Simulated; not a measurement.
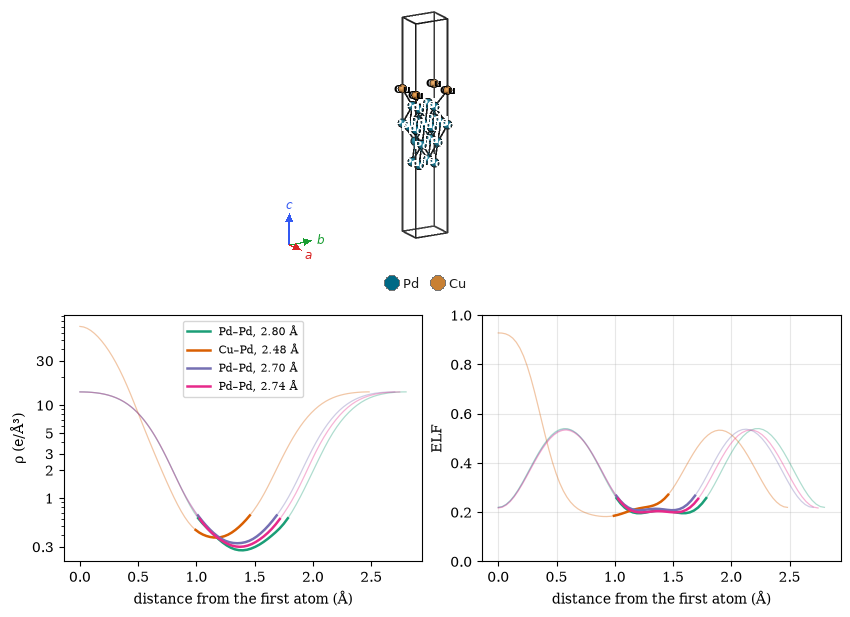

CuPd₁₆ (slab). Valence electron density and ELF along straight lines between neighbouring atoms. Thin, pale parts lie inside the atomic spheres. The structure is drawn too.

Computed without spin polarisation.

Theory: DFT PBE+D3(BJ), scalar-relativistic, plane waves, PAW.

Core electrons are frozen (PAW), and the valence fields are smoothed inside the atomic spheres.

```
Pd Cu
1.0
     5.50054    0.00000    0.00000
    -2.75027    4.76361    0.00000
     0.00000    0.00000   25.73676
Pd Cu
16 1
Direct
  0.33333 0.16667 0.33027
  0.33333 0.66667 0.33027
  0.83333 0.16667 0.33027
  0.83333 0.66667 0.33027
  0.66667 0.33333 0.41752
  0.66667 0.83333 0.41752
  0.16667 0.33333 0.41752
  0.16667 0.83333 0.41752
  0.00071 0.50035 0.50488
  0.00000 0.00000 0.50495
  0.49965 0.50035 0.50488
  0.49965 0.99929 0.50488
  0.33333 0.66667 0.59465
  0.33925 0.16963 0.59291
  0.83037 0.66075 0.59291
  0.83037 0.16963 0.59291
  0.00000 0.00000 0.66609
```

What can be read from the curves?

Answer. Pd–Pd (2.80 Å): ρ at the midpoint is about 0.28 e/Å³; the ELF is about 0.20 at the midpoint (no shared electron pair shows on this line).
Cu–Pd (2.48 Å): the density is about 0.39 e/Å³ at the midpoint; the ELF is about 0.20 at the midpoint (no localised pair shows between them).
Pd–Pd (2.70 Å): ρ at the midpoint is about 0.33 e/Å³; the ELF is about 0.20 at the midpoint (no shared electron pair shows on this line).
Pd–Pd (2.74 Å): ρ is about 0.3 e/Å³ halfway; the ELF is about 0.20 at the midpoint: no shared electron pair shows on this line.

Run time: the PBE+D3(BJ) relaxation behind this (17 atoms in its input) took 3.6 min of wall time on 4 threads of Intel Xeon at 2.5 GHz (Skylake/Cascade Lake), with a peak memory of 2.7 GiB. Command: `dft run input.yaml --threads 4 --pin off --max-ram 10240MiB --backend cpu --events-out ev --progress --plain --runs-dir out`. The host was shared with other jobs. The program was a development build.
